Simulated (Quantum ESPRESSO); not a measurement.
## TePb: heat capacity C_V against temperature, fitted and tested on a withheld row

System: TePb, 1 Te and 1 Pb in the cell, space group Fm-3m. Cell as run: a = 4.507, b = 4.507, c = 4.507 Å, angles 60.0, 60.0, 60.0°, 2 atoms. From the study “TePb (Fm-3m): from the cell to the phonon bands”.

Method: DFT LDA, scalar-relativistic, plane waves, GBRV ultrasoft pseudopotentials (Quantum ESPRESSO 7.5). Settings shared by all rows: cutoff 40 Ry, 8×8×8 k-mesh, fixed occupations, 4×4×4 q-mesh, acoustic sum rule “crystal”, DOS mesh 12×12×12. These are harmonic frequencies at zero temperature: anharmonic shifts and linewidths and thermal expansion are left out. Spin-orbit coupling is left out, which can matter for the heavy elements here.

Harmonic thermodynamic functions per atom, summed over the density of states scaled to three modes an atom; melting is ignored.

Results; the value marked ? is withheld:

```tsv
temperature (K)	heat capacity C_V (J/mol-atom/K)
0	0.00
50	17.46
100	22.62
200	?
300	24.66
400	24.79
500	24.84
600	24.87
700	24.89
800	24.90
900	24.91
1000	24.92
```

**Question.** What heat capacity C_V should the row at temperature = 200 K hold? Fit a suitable law to the other rows.

**Law.** At high temperature the harmonic heat capacity approaches 3R as C_V = 3R (1 − Θ²/20T² + b/T⁴), a parabola in 1/T², with Θ the second-moment Debye temperature. Only rows above 0.85 × 3R are used. In symbols, C_V = c0 + c1 w + c2 w², w = 10⁴/T², with heat capacity C_V in J/mol-atom/K.

**Fit.** Least squares on 9 rows gives c0 = 24.9423, c1 = -2.5442 and c2 = 0.22191.

```tsv
temperature (K)	w	computed	fit	computed − fit
100	1	22.62	22.620	0.000
300	0.11111	24.66	24.662	-0.002
400	0.0625	24.79	24.784	0.006
500	0.04	24.84	24.841	-0.001
600	0.027778	24.87	24.872	-0.002
700	0.020408	24.89	24.890	0.000
800	0.015625	24.90	24.903	-0.003
900	0.012346	24.91	24.911	-0.001
1000	0.01	24.92	24.917	0.003
```

The intercept, 24.94, stands against 3R = 24.94 J/(mol K). From the linear term, Θ = √(−20 × 10⁴ c1 / c0) = 143 K.

**Prediction.** At temperature = 200 K, w = 0.25, so the law predicts 24.320 J/mol-atom/K. The computed value is 24.32 J/mol-atom/K, within one unit of its last digit of the prediction. The row lies between fitted rows, so this is an interpolation. The miss is of the size of the rounding of the printed values.

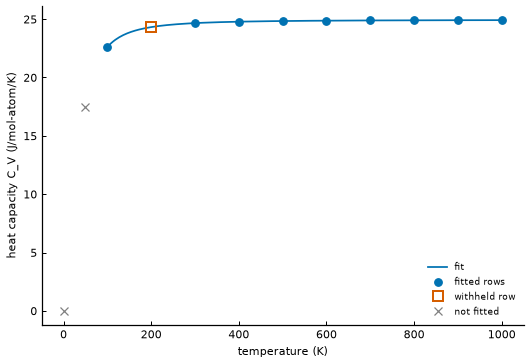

The rows, the fitted law and the withheld row.

Measured cost of this study's runs, whether or not they are used above (LDA, TePb, 2 atoms, k-mesh 8×8×8, cutoff 40 Ry), on shared hosts:

| program | run | q-mesh | hardware | wall time |
| --- | --- | --- | --- | --- |
| Quantum ESPRESSO's pw.x | SCF | – | 4 MPI ranks of Arm Neoverse V1 | 9.3 s |
| Quantum ESPRESSO's ph.x | phonons by linear response | 4×4×4 | 4 MPI ranks of Arm Neoverse V1 | 49 min |
| Quantum ESPRESSO's matdyn.x | phonon density of states | 4×4×4 | 1 thread of Arm Neoverse V1 | 2.2 s |

Each time is that of one step. Some steps read the files of earlier runs, which need not all be listed here.

[Host names and launcher messages were left out of these logs when they were recorded.]

[Logs are printed without paths, hosts, clocks, repeated set-up lines and the standing remarks that a program may print on its own settings, such as how far it seeks lower states.]

[Hosts, paths, dates, database ids (printed as entryN), source tags and the programs' standing remarks are cut or masked in the printed files.]
